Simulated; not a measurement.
**Geometry relaxation of TiC (part 1 of 4)**

- system: TiC (12 atoms in the cell)
- method: DFT PBE, scalar-relativistic, plane waves, PAW, no spin polarisation

The structure derives from an entry of the Crystallography Open Database. It belongs to a series of runs on one base structure; here: wire along [1 1 1], 12 atoms a period. Figures and captions count atoms from 1; the log counts them from 0 in places.

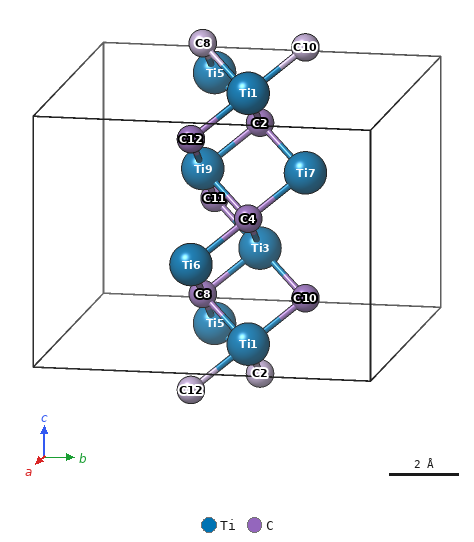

Figure 1. The starting structure (ball-and-stick view of the cell of the calculation, with the vacuum cut short, seen slightly off an axis; neighbours outside the cell are drawn fainter; atoms are numbered from 1 in the order of the input). Near neighbours in the crystal (not all of them lie inside the picture): Ti has 4 C at 2.17 Å; C has 4 Ti at 2.17 Å; Ti has 2 C at 2.17 Å; C has 2 Ti at 2.17 Å.

**The input**
```yaml
crystal:
  lattice:
    - [12.5, 0.0, 0.0]
    - [0.0, 12.4, 0.0]
    - [0.0, 0.0, 7.5046669291]
  atoms:
    - { symbol: Ti, position: [0.5707546783, 0.5, 0.0] }
    - { symbol: C, position: [0.4292453217, 0.5, 0.8333333333] }
    - { symbol: Ti, position: [0.4292453217, 0.5, 0.3333333333] }
    - { symbol: C, position: [0.5707546783, 0.5, 0.5] }
    - { symbol: Ti, position: [0.3584906433, 0.3764609901, 0.0] }
    - { symbol: Ti, position: [0.6415093567, 0.3764609901, 0.3333333333] }
    - { symbol: Ti, position: [0.5, 0.6235390099, 0.6666666667] }
    - { symbol: C, position: [0.5, 0.3764609901, 0.1666666667] }
    - { symbol: Ti, position: [0.5, 0.3764609901, 0.6666666667] }
    - { symbol: C, position: [0.5, 0.6235390099, 0.1666666667] }
    - { symbol: C, position: [0.3584906433, 0.3764609901, 0.5] }
    - { symbol: C, position: [0.6415093567, 0.3764609901, 0.8333333333] }
basis:
  ecutwfc: 420
kpoints:
  mp_grid: { grid: [1, 1, 7] }
hamiltonian:
  xc: pbe
scf:
  occupations: { method: gaussian, width: 0.05 }
output:
  forces: true
  stress: true
  eigenvalues: true
  populations: true
  write_density: true
  write_potential: true
  elf: true
  volumetric_format: npy
relax:
  adjacent_minimum: "off"
  f_tol: 0.02
  max_steps: 45
  cell: { fix: [a, b, alpha, beta, gamma], stress_tol: 0.03 }
```

Machine: 4 threads of Intel Xeon (Sapphire Rapids), 32 GiB of memory available, shared host.

Run as:
```bash
dft run input.yaml --threads 4 --pin off --max-ram 11264MiB --backend cpu --events-out ev --progress --plain --runs-dir out
```

**Log**
```
Engine: dft, x86_64-unknown-linux-gnu
Pseudopotentials: kind: paw
Pseudopotential: Ti, paw, valence charge 12, recommended cutoff 420 eV (normal), Ti.paw
Pseudopotential: C, paw, valence charge 4, recommended cutoff 420 eV (normal), C.paw
Functional definition: PBE
  parameter kappa = 0.804
  parameter beta = 0.06672455060314922
  exchange = pbe_x(kappa = kappa, mu = beta*pi^2/3)
  correlation = pbe_c(beta = beta)
Crystal: 12 atoms, lattice volume = 1163.223 Å³
Basis set: ecut = 420 eV, 22733 PW (Γ), exchange–correlation on 180×180×108 points (8 copies of the dense FFT grid, shifted against one another)
Bands: 60, of which v1, the nominal top of the filled ones, is band 48 counted from 1 (47 counted from 0)
Symmetry: 2 space group operations
Space group: P2 (ITA 3), of the structure as read, at distance tolerance 1.1e-4 Å
k-points: 4 of 7
Non-local potential: Ti, projectors of the file, l = 0: 3, l = 1: 2, l = 2: 3, l = 3: 1
Non-local potential: C, projectors of the file, l = 0: 2, l = 1: 2, l = 2: 1
PAW form: soft (Blöchl's): semilocal exchange-correlation on the pseudo side does not see the compensation charge
PAW one-centre angular grid: Ti, 590 points (default); XC on 64 Gauss nodes
PAW one-centre angular grid: C, 110 points (default); XC on 64 Gauss nodes
Initial density: superposition of atomic densities (neutral atoms: chi_scale 0, normalization atom), corrected by the library's trained network
Initial wavefunctions: pseudopotential atomic-orbital guess
Functional: x = pbe(κ = 0.804, μ = 0.2195149727645171), c = pbe(β = 0.06672455060314922)
SCF iter   1: F=—  HF=-16481.931692 eV  |F-HF|=—  |Δ(HF+E_count)|=         —  Δρ=1.22e-2  dr2=3.72e0  ethr=1.77e-3  ⟨swp⟩=9.5  Hψ=1131  notcnv=0
preconditioner: auto → LDOS  [metal: Δε(μ)=0.044 eV  Ē_g=3.940 eV  σ=0.050 eV  W_gap=0.47  n_scr=112 (ndim 8)  ℏωp=7.5 eV  f_vac=0.719  D(μ)=16.64/eV (n_scr^D=78)  β→1.0]
SCF iter   2: F=—  HF=-16482.193771 eV  |F-HF|=—  |Δ(HF+E_count)|=   2.62e-1  Δρ=1.70e-2  dr2=6.16e0  ethr=1.77e-3  ⟨swp⟩=3.8  Hψ=502  notcnv=0  defer=9
preconditioner: auto → Resta (q_TF=auto, 1.800 Å⁻¹)  ε∞=4.4  [insulator: Δε(μ)=0.155 eV  Ē_g=4.099 eV  σ=0.050 eV  W_gap=0.97  n_scr=112 (ndim 8)  ℏωp=7.5 eV  f_vac=0.716  D(μ)=1.28/eV (n_scr^D=0)  ε∞_Penn≈4.4  vacuum switching on, ρ_ref=1.2e-3 e/Å³  β→0.5]
SCF iter   3: F=—  HF=-16481.874215 eV  |F-HF|=—  |Δ(HF+E_count)|=   3.20e-1  Δρ=7.36e-3  dr2=1.29e0  ethr=1.77e-3  ⟨swp⟩=2.5  Hψ=291  notcnv=0  defer=9
SCF iter   4: F=—  HF=-16481.829850 eV  |F-HF|=—  |Δ(HF+E_count)|=   4.44e-2  Δρ=3.12e-3  dr2=2.41e-1  ethr=1.34e-3  ⟨swp⟩=2.0  Hψ=296  notcnv=0  defer=16
SCF iter   5: F=—  HF=-16481.853144 eV  |F-HF|=—  |Δ(HF+E_count)|=   2.33e-2  Δρ=4.39e-3  dr2=6.41e-1  ethr=2.51e-4  ⟨swp⟩=3.5  Hψ=399  notcnv=0  defer=17  recentre
SCF iter   6: F=—  HF=-16481.833799 eV  |F-HF|=—  |Δ(HF+E_count)|=   1.93e-2  Δρ=1.10e-3  dr2=3.09e-2  ethr=2.51e-4  ⟨swp⟩=3.0  Hψ=299  notcnv=0  defer=16
SCF iter   7: F=—  HF=-16481.834678 eV  |F-HF|=—  |Δ(HF+E_count)|=   8.79e-4  Δρ=7.75e-4  dr2=1.42e-2  ethr=3.21e-5  ⟨swp⟩=1.8  Hψ=272  notcnv=0  defer=14
SCF iter   8: F=—  HF=-16481.834835 eV  |F-HF|=—  |Δ(HF+E_count)|=   1.57e-4  Δρ=2.51e-4  dr2=7.63e-4  ethr=1.48e-5  ⟨swp⟩=1.2  Hψ=227  notcnv=0  defer=14
SCF iter   9: F=—  HF=-16481.835471 eV  |F-HF|=—  |Δ(HF+E_count)|=   6.36e-4  Δρ=1.55e-4  dr2=6.10e-4  ethr=7.95e-7  ⟨swp⟩=2.0  Hψ=308  notcnv=0  defer=14
SCF iter  10: F=—  HF=-16481.835497 eV  |F-HF|=—  |Δ(HF+E_count)|=   2.57e-5  Δρ=7.84e-5  dr2=1.52e-4  ethr=6.36e-7  ⟨swp⟩=2.0  Hψ=252  notcnv=0  defer=14
SCF iter  11: F=—  HF=-16481.835482 eV  |F-HF|=—  |Δ(HF+E_count)|=   1.45e-5  Δρ=4.43e-5  dr2=4.12e-5  ethr=1.59e-7  ⟨swp⟩=2.0  Hψ=285  notcnv=0  defer=14
SCF iter  12: F=—  HF=-16481.835384 eV  |F-HF|=—  |Δ(HF+E_count)|=   9.76e-5  Δρ=2.73e-5  dr2=1.24e-5  ethr=4.29e-8  ⟨swp⟩=2.0  Hψ=299  notcnv=0  defer=14
SCF iter  13: F=—  HF=-16481.835383 eV  |F-HF|=—  |Δ(HF+E_count)|=   1.96e-6  Δρ=1.35e-5  dr2=4.36e-6  ethr=1.29e-8  ⟨swp⟩=2.0  Hψ=296  notcnv=0  defer=14
SCF iter  14: F=—  HF=-16481.835382 eV  |F-HF|=—  |Δ(HF+E_count)|=   1.35e-7  Δρ=6.49e-6  dr2=8.31e-7  ethr=4.54e-9  ⟨swp⟩=2.0  Hψ=297  notcnv=0  defer=14
SCF iter  15: F=—  HF=-16481.835383 eV  |F-HF|=—  |Δ(HF+E_count)|=   1.67e-7  Δρ=8.01e-6  dr2=1.92e-6  ethr=8.65e-10  ⟨swp⟩=2.0  Hψ=308  notcnv=0  defer=14  recentre
SCF iter  16: F=—  HF=-16481.835383 eV  |F-HF|=—  |Δ(HF+E_count)|=   1.59e-8  Δρ=2.99e-6  dr2=2.11e-7  ethr=8.65e-10  ⟨swp⟩=2.0  Hψ=300  notcnv=0  defer=14
SCF iter  17: F=-16481.835383 eV  HF=-16481.835383 eV  |F-HF|=4.62e-8  |Δ(HF+E_count)|=   4.51e-8  Δρ=1.15e-6  dr2=3.52e-8  ethr=1.04e-10  ⟨swp⟩=22.2  Hψ=1688  notcnv=0
SCF 1 converged in 17 iterations: F = -16481.835383 eV  dr2 = 3.52e-8
  greatest PAW one-centre occupation: 0.999 electrons in one spin orbital (limit 2), on the Ti atom at site 8 (counted from 0), in its partial waves of l = 0
relax step   1: F+E_penalty+E_count = -16481.83538252 eV  Δ(F+E_penalty+E_count) = +0.000e0 eV  max|allowed force component| = 4.430e0 eV/Å  Δτ_max = 0.0000 Å  P = -3.113 GPa  Ω = 1163.223 Å³  fix = [a, b, alpha, beta, gamma]  reactions: a -3.131, b -3.132 GPa; beta +0.003 GPa/rad  (17 SCF iters, dr2 threshold 1.00e-7 eV, accepted)
Crystal: 12 atoms, lattice volume = 1153.120 Å³
Basis set: ecut = 420 eV, 22577 PW (Γ), exchange–correlation on 180×180×108 points (8 copies of the dense FFT grid, shifted against one another)
Initial density: handed on by an earlier stage of this run
Initial wavefunctions: those handed on with the density
SCF iter   1: F=—  HF=-16485.006848 eV  |F-HF|=—  |Δ(HF+E_count)|=         —  Δρ=1.32e-2  dr2=3.84e0  ethr=3.10e-3  ⟨swp⟩=11.5  Hψ=1046  notcnv=0
preconditioner: auto → Resta (q_TF=auto, 1.803 Å⁻¹)  ε∞=3.7  [insulator: Δε(μ)=0.223 eV  Ē_g=4.594 eV  σ=0.050 eV  W_gap=1.00  n_scr=112 (ndim 8)  ℏωp=7.6 eV  f_vac=0.742  D(μ)=0.12/eV (n_scr^D=0)  ε∞_Penn≈3.7  vacuum switching on, ρ_ref=1.5e-3 e/Å³]
SCF iter   2: F=—  HF=-16486.096427 eV  |F-HF|=—  |Δ(HF+E_count)|=    1.09e0  Δρ=3.65e-2  dr2=3.06e1  ethr=3.10e-3  ⟨swp⟩=3.2  Hψ=462  notcnv=0  defer=15  recentre
preconditioner: auto → LDOS  [metal: Δε(μ)=0.048 eV  Ē_g=4.089 eV  σ=0.050 eV  W_gap=0.50  n_scr=112 (ndim 8)  ℏωp=7.6 eV  f_vac=0.738  D(μ)=16.24/eV (n_scr^D=74)  β→1.0]
SCF iter   3: F=—  HF=-16484.704810 eV  |F-HF|=—  |Δ(HF+E_count)|=    1.39e0  Δρ=8.02e-3  dr2=1.26e0  ethr=3.10e-3  ⟨swp⟩=3.0  Hψ=448  notcnv=0  defer=10
SCF iter   4: F=—  HF=-16484.634126 eV  |F-HF|=—  |Δ(HF+E_count)|=   7.07e-2  Δρ=1.54e-3  dr2=4.78e-2  ethr=1.31e-3  ⟨swp⟩=2.8  Hψ=373  notcnv=0  defer=16
SCF iter   5: F=—  HF=-16484.633878 eV  |F-HF|=—  |Δ(HF+E_count)|=   2.48e-4  Δρ=4.74e-4  dr2=5.04e-3  ethr=4.98e-5  ⟨swp⟩=2.2  Hψ=349  notcnv=0  defer=16
SCF iter   6: F=—  HF=-16484.635107 eV  |F-HF|=—  |Δ(HF+E_count)|=   1.23e-3  Δρ=1.37e-4  dr2=2.22e-4  ethr=5.25e-6  ⟨swp⟩=2.0  Hψ=251  notcnv=0  defer=16
SCF iter   7: F=—  HF=-16484.635141 eV  |F-HF|=—  |Δ(HF+E_count)|=   3.41e-5  Δρ=4.48e-5  dr2=2.77e-5  ethr=2.31e-7  ⟨swp⟩=2.0  Hψ=372  notcnv=0  defer=16
SCF iter   8: F=—  HF=-16484.635150 eV  |F-HF|=—  |Δ(HF+E_count)|=   8.87e-6  Δρ=1.58e-5  dr2=4.20e-6  ethr=2.88e-8  ⟨swp⟩=2.5  Hψ=386  notcnv=0  defer=16
SCF iter   9: F=-16484.635151 eV  HF=-16484.635150 eV  |F-HF|=1.17e-7  |Δ(HF+E_count)|=   9.79e-7  Δρ=3.40e-6  dr2=1.29e-7  ethr=1.25e-9  ⟨swp⟩=24.2  Hψ=2117  notcnv=0
SCF 2 converged in 9 iterations: F = -16484.635151 eV  dr2 = 1.29e-7
relax step   2: F+E_penalty+E_count = -16484.63515062 eV  Δ(F+E_penalty+E_count) = -2.800e0 eV  max|allowed force component| = 2.138e0 eV/Å  Δτ_max = 0.1931 Å  P = -1.512 GPa  Ω = 1153.120 Å³  energy of the carried Pulay correction = +1.623e-3 eV  fix = [a, b, alpha, beta, gamma]  reactions: a -1.466, b -1.464 GPa; beta +0.002 GPa/rad  (9 SCF iters, dr2 threshold 1.20e-6 eV, accepted)
[... from here on the SCF iterations and repeated set-up lines of each step are left out, up to the last step ...]
SCF 3 converged in 10 iterations: F = -16485.167043 eV  dr2 = 3.91e-9
relax step   3: F+E_penalty+E_count = -16485.16704329 eV  Δ(F+E_penalty+E_count) = -5.319e-1 eV  max|allowed force component| = 1.639e0 eV/Å  Δτ_max = 0.1922 Å  P = +0.930 GPa  Ω = 1139.540 Å³  energy of the carried Pulay correction = +3.827e-3 eV  fix = [a, b, alpha, beta, gamma]  reactions: a +0.900, b +0.902 GPa; beta +0.002 GPa/rad  (10 SCF iters, dr2 threshold 1.20e-6 eV, accepted)
SCF 4 converged in 15 iterations: F = -16485.373226 eV  dr2 = 9.27e-8
relax step   4: F+E_penalty+E_count = -16485.37322600 eV  Δ(F+E_penalty+E_count) = -2.062e-1 eV  max|allowed force component| = 3.559e-1 eV/Å  Δτ_max = 0.1032 Å  P = -0.054 GPa  Ω = 1124.867 Å³  energy of the carried Pulay correction = +6.238e-3 eV  fix = [a, b, alpha, beta, gamma]  reactions: a -0.097, b -0.089 GPa; beta +0.001 GPa/rad  (15 SCF iters, dr2 threshold 1.20e-6 eV, accepted)
SCF 5 converged in 11 iterations: F = -16485.389433 eV  dr2 = 7.37e-7
relax step   5: F+E_penalty+E_count = -16485.38943318 eV  Δ(F+E_penalty+E_count) = -1.621e-2 eV  max|allowed force component| = 1.999e-1 eV/Å  Δτ_max = 0.0573 Å  P = -0.032 GPa  Ω = 1128.304 Å³  energy of the carried Pulay correction = +5.671e-3 eV  fix = [a, b, alpha, beta, gamma]  reactions: a -0.069, b -0.044 GPa; beta -0.005 GPa/rad  (11 SCF iters, dr2 threshold 1.20e-6 eV, accepted)
SCF 6 converged in 14 iterations: F = -16485.489140 eV  dr2 = 3.99e-7
relax step   6: F+E_penalty+E_count = -16485.48914002 eV  Δ(F+E_penalty+E_count) = -9.971e-2 eV  max|allowed force component| = 3.592e-1 eV/Å  Δτ_max = 0.1967 Å  P = -0.054 GPa  Ω = 1137.389 Å³  energy of the carried Pulay correction = +4.179e-3 eV  fix = [a, b, alpha, beta, gamma]  reactions: a -0.154, b +0.091 GPa; beta -0.075 GPa/rad  (14 SCF iters, dr2 threshold 1.20e-6 eV, accepted)
SCF 7 converged in 15 iterations: F = -16485.719772 eV  dr2 = 4.08e-7
relax step   7: F+E_penalty+E_count = -16485.71977247 eV  Δ(F+E_penalty+E_count) = -2.306e-1 eV  max|allowed force component| = 7.971e-1 eV/Å  Δτ_max = 0.1951 Å  P = -0.251 GPa  Ω = 1141.314 Å³  energy of the carried Pulay correction = +3.538e-3 eV  fix = [a, b, alpha, beta, gamma]  reactions: a -0.367, b +0.021 GPa; beta -0.133 GPa/rad  (15 SCF iters, dr2 threshold 1.20e-6 eV, accepted)
SCF 8 converged in 8 iterations: F = -16486.079931 eV  dr2 = 1.44e-7
relax step   8: F+E_penalty+E_count = -16486.07993086 eV  Δ(F+E_penalty+E_count) = -3.602e-1 eV  max|allowed force component| = 1.169e0 eV/Å  Δτ_max = 0.1961 Å  P = -0.447 GPa  Ω = 1142.296 Å³  energy of the carried Pulay correction = +3.378e-3 eV  fix = [a, b, alpha, beta, gamma]  reactions: a -0.513, b -0.081 GPa; beta -0.176 GPa/rad  (8 SCF iters, dr2 threshold 1.20e-6 eV, accepted)
SCF 9 converged in 9 iterations: F = -16486.556143 eV  dr2 = 8.10e-8
relax step   9: F+E_penalty+E_count = -16486.55614273 eV  Δ(F+E_penalty+E_count) = -4.762e-1 eV  max|allowed force component| = 1.430e0 eV/Å  Δτ_max = 0.1947 Å  P = -0.607 GPa  Ω = 1140.687 Å³  energy of the carried Pulay correction = +3.640e-3 eV  fix = [a, b, alpha, beta, gamma]  reactions: a -0.550, b -0.202 GPa; beta -0.243 GPa/rad  (9 SCF iters, dr2 threshold 1.20e-6 eV, accepted)
SCF 10 converged in 10 iterations: F = -16487.152806 eV  dr2 = 4.41e-7
relax step  10: F+E_penalty+E_count = -16487.15280556 eV  Δ(F+E_penalty+E_count) = -5.967e-1 eV  max|allowed force component| = 1.613e0 eV/Å  Δτ_max = 0.1942 Å  P = -0.723 GPa  Ω = 1136.723 Å³  energy of the carried Pulay correction = +4.288e-3 eV  fix = [a, b, alpha, beta, gamma]  reactions: a -0.478, b -0.278 GPa; beta -0.374 GPa/rad  (10 SCF iters, dr2 threshold 1.20e-6 eV, accepted)
SCF 11 converged in 12 iterations: F = -16487.964401 eV  dr2 = 5.09e-7
relax step  11: F+E_penalty+E_count = -16487.96440143 eV  Δ(F+E_penalty+E_count) = -8.116e-1 eV  max|allowed force component| = 1.942e0 eV/Å  Δτ_max = 0.1931 Å  P = -0.802 GPa  Ω = 1130.159 Å³  energy of the carried Pulay correction = +5.365e-3 eV  fix = [a, b, alpha, beta, gamma]  reactions: a -0.316, b -0.265 GPa; beta -0.638 GPa/rad  (12 SCF iters, dr2 threshold 1.20e-6 eV, accepted)
SCF 12 converged in 12 iterations: F = -16489.066229 eV  dr2 = 8.02e-7
relax step  12: F+E_penalty+E_count = -16489.06622919 eV  Δ(F+E_penalty+E_count) = -1.102e0 eV  max|allowed force component| = 2.085e0 eV/Å  Δτ_max = 0.1948 Å  P = -0.818 GPa  Ω = 1122.390 Å³  energy of the carried Pulay correction = +6.648e-3 eV  fix = [a, b, alpha, beta, gamma]  reactions: a -0.086, b -0.284 GPa; beta -0.695 GPa/rad  (12 SCF iters, dr2 threshold 1.20e-6 eV, accepted)
SCF 13 converged in 12 iterations: F = -16490.011702 eV  dr2 = 8.14e-7
relax step  13: F+E_penalty+E_count = -16490.01170151 eV  Δ(F+E_penalty+E_count) = -9.455e-1 eV  max|allowed force component| = 1.162e0 eV/Å  Δτ_max = 0.1947 Å  P = -0.580 GPa  Ω = 1113.973 Å³  energy of the carried Pulay correction = +8.048e-3 eV  fix = [a, b, alpha, beta, gamma]  reactions: a +0.387, b -0.351 GPa; beta -0.355 GPa/rad  (12 SCF iters, dr2 threshold 1.20e-6 eV, accepted)
SCF 14 converged in 12 iterations: F = -16490.904510 eV  dr2 = 3.19e-7
relax step  14: F+E_penalty+E_count = -16490.90451011 eV  Δ(F+E_penalty+E_count) = -8.928e-1 eV  max|allowed force component| = 1.078e0 eV/Å  Δτ_max = 0.2000 Å  P = -0.055 GPa  Ω = 1064.804 Å³  energy of the carried Pulay correction = +1.644e-2 eV  fix = [a, b, alpha, beta, gamma]  reactions: a +0.551, b +0.179 GPa; beta -0.499 GPa/rad  (12 SCF iters, dr2 threshold 1.20e-6 eV, accepted)
SCF 15 converged in 10 iterations: F = -16489.726457 eV  dr2 = 1.85e-7
relax step  15: F+E_penalty+E_count = -16489.72645680 eV  Δ(F+E_penalty+E_count) = +1.178e0 eV  max|allowed force component| = 9.688e0 eV/Å  Δτ_max = 0.1965 Å  P = +1.191 GPa  Ω = 1016.828 Å³  energy of the carried Pulay correction = +2.499e-2 eV  fix = [a, b, alpha, beta, gamma]  (10 SCF iters, dr2 threshold 1.20e-6 eV, rejected (line search))
SCF 16 converged in 14 iterations: F = -16491.432067 eV  dr2 = 2.05e-11
relax step  16: F+E_penalty+E_count = -16491.43206692 eV  Δ(F+E_penalty+E_count) = -5.276e-1 eV  max|allowed force component| = 7.555e-1 eV/Å  Δτ_max = 0.0922 Å  P = -0.289 GPa  Ω = 1036.301 Å³  energy of the carried Pulay correction = +2.148e-2 eV  fix = [a, b, alpha, beta, gamma]  reactions: a +0.093, b -0.141 GPa; beta -0.337 GPa/rad  (14 SCF iters, accepted)
SCF 17 converged in 12 iterations: F = -16491.859593 eV  dr2 = 8.96e-7
relax step  17: F+E_penalty+E_count = -16491.85959301 eV  Δ(F+E_penalty+E_count) = -4.275e-1 eV  max|allowed force component| = 7.585e-1 eV/Å  Δτ_max = 0.0973 Å  P = -0.099 GPa  Ω = 1014.861 Å³  energy of the carried Pulay correction = +2.535e-2 eV  fix = [a, b, alpha, beta, gamma]  reactions: a +0.081, b -0.128 GPa; beta -0.188 GPa/rad  (12 SCF iters, dr2 threshold 1.20e-6 eV, accepted)
SCF 18 converged in 9 iterations: F = -16492.119763 eV  dr2 = 6.58e-7
relax step  18: F+E_penalty+E_count = -16492.11976257 eV  Δ(F+E_penalty+E_count) = -2.602e-1 eV  max|allowed force component| = 5.047e-1 eV/Å  Δτ_max = 0.1473 Å  P = +0.273 GPa  Ω = 989.245 Å³  energy of the carried Pulay correction = +3.008e-2 eV  fix = [a, b, alpha, beta, gamma]  reactions: a +0.084, b +0.054 GPa; beta -0.321 GPa/rad  (9 SCF iters, dr2 threshold 1.20e-6 eV, accepted)
SCF 19 converged in 9 iterations: F = -16492.431070 eV  dr2 = 7.03e-7
relax step  19: F+E_penalty+E_count = -16492.43107039 eV  Δ(F+E_penalty+E_count) = -3.113e-1 eV  max|allowed force component| = 6.188e-1 eV/Å  Δτ_max = 0.2000 Å  P = +0.226 GPa  Ω = 993.014 Å³  energy of the carried Pulay correction = +2.938e-2 eV  fix = [a, b, alpha, beta, gamma]  reactions: a +0.078, b -0.014 GPa; beta -0.445 GPa/rad  (9 SCF iters, dr2 threshold 1.20e-6 eV, accepted)
SCF 20 converged in 9 iterations: F = -16492.885377 eV  dr2 = 1.05e-6
relax step  20: F+E_penalty+E_count = -16492.88537722 eV  Δ(F+E_penalty+E_count) = -4.543e-1 eV  max|allowed force component| = 7.107e-1 eV/Å  Δτ_max = 0.1908 Å  P = -0.075 GPa  Ω = 997.412 Å³  energy of the carried Pulay correction = +2.856e-2 eV  fix = [a, b, alpha, beta, gamma]  reactions: a -0.225, b -0.371 GPa; beta -0.467 GPa/rad  (9 SCF iters, dr2 threshold 1.20e-6 eV, accepted)
SCF 21 converged in 10 iterations: F = -16493.376242 eV  dr2 = 8.21e-7
relax step  21: F+E_penalty+E_count = -16493.37624242 eV  Δ(F+E_penalty+E_count) = -4.909e-1 eV  max|allowed force component| = 6.707e-1 eV/Å  Δτ_max = 0.1951 Å  P = -0.012 GPa  Ω = 1005.223 Å³  energy of the carried Pulay correction = +2.712e-2 eV  fix = [a, b, alpha, beta, gamma]  reactions: a -0.232, b -0.234 GPa; beta -0.218 GPa/rad  (10 SCF iters, dr2 threshold 1.20e-6 eV, accepted)
SCF 22 converged in 14 iterations: F = -16493.743655 eV  dr2 = 7.95e-8
relax step  22: F+E_penalty+E_count = -16493.74365481 eV  Δ(F+E_penalty+E_count) = -3.674e-1 eV  max|allowed force component| = 9.219e-1 eV/Å  Δτ_max = 0.1951 Å  P = +0.052 GPa  Ω = 1019.794 Å³  energy of the carried Pulay correction = +2.445e-2 eV  fix = [a, b, alpha, beta, gamma]  reactions: a -0.108, b -0.017 GPa; beta +0.203 GPa/rad  (14 SCF iters, dr2 threshold 1.20e-6 eV, accepted)
SCF 23 converged in 14 iterations: F = -16494.207376 eV  dr2 = 6.02e-7
relax step  23: F+E_penalty+E_count = -16494.20737597 eV  Δ(F+E_penalty+E_count) = -4.637e-1 eV  max|allowed force component| = 9.931e-1 eV/Å  Δτ_max = 0.1977 Å  P = -0.108 GPa  Ω = 1040.891 Å³  energy of the carried Pulay correction = +2.066e-2 eV  fix = [a, b, alpha, beta, gamma]  reactions: a -0.087, b +0.058 GPa; beta +0.383 GPa/rad  (14 SCF iters, dr2 threshold 1.20e-6 eV, accepted)
SCF 24 converged in 12 iterations: F = -16494.523653 eV  dr2 = 5.45e-7
```

Timing: the PBE cell relaxation behind this (12 atoms in its input) took 5 min of wall time on 4 threads of Intel Xeon Platinum 8488C (Sapphire Rapids). The machine was shared with other jobs. The program was a development build.
